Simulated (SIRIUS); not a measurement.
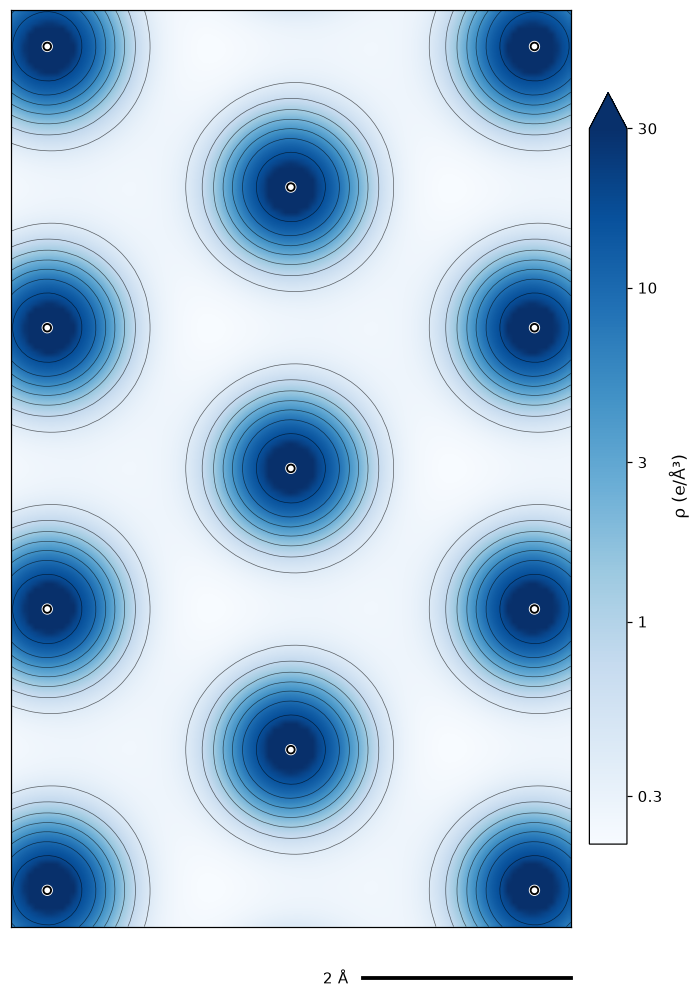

Figure. Cr. Electron density on the (001) plane of the conventional cell. Circles mark the nuclei in the plane (Cr).

Space group C2/m; not relaxed (largest force 0.3 eV/Å); spin-polarised.

All numbers below come from SIRIUS 7.12.0, SIRIUS Kohn-Sham DFT of a periodic cell, PBE, all-electron FP-LAPW.

```cif
data_structure
_symmetry_space_group_name_H-M 'P 1'
_symmetry_Int_Tables_number 1
_cell_length_a 4.7008
_cell_length_b 2.7140
_cell_length_c 4.4100
_cell_angle_alpha 90.000
_cell_angle_beta 90.000
_cell_angle_gamma 90.000
_cell_volume 56.26
loop_
_atom_site_label
_atom_site_type_symbol
_atom_site_fract_x
_atom_site_fract_y
_atom_site_fract_z
_atom_site_occupancy
Cr1 Cr 0.33690 0.99711 0.24473 1
Cr2 Cr 0.83690 0.49711 0.24473 1
Cr3 Cr 0.16307 0.49708 0.75527 1
Cr4 Cr 0.66307 0.99708 0.75527 1
```

**Read the bonding off the picture.**

The plane passes through Cr nuclei. Cr–Cr (2.71 Å): ρ is about 0.26 e/Å³ halfway. Between the atoms the lowest density in this plane is 0.22 e/Å³.

Timing: the PBE single point behind this (2 atoms in its input) took 4.4 min on one thread of Intel Xeon 6975P-C (Granite Rapids). The host was shared, so the time is rough.
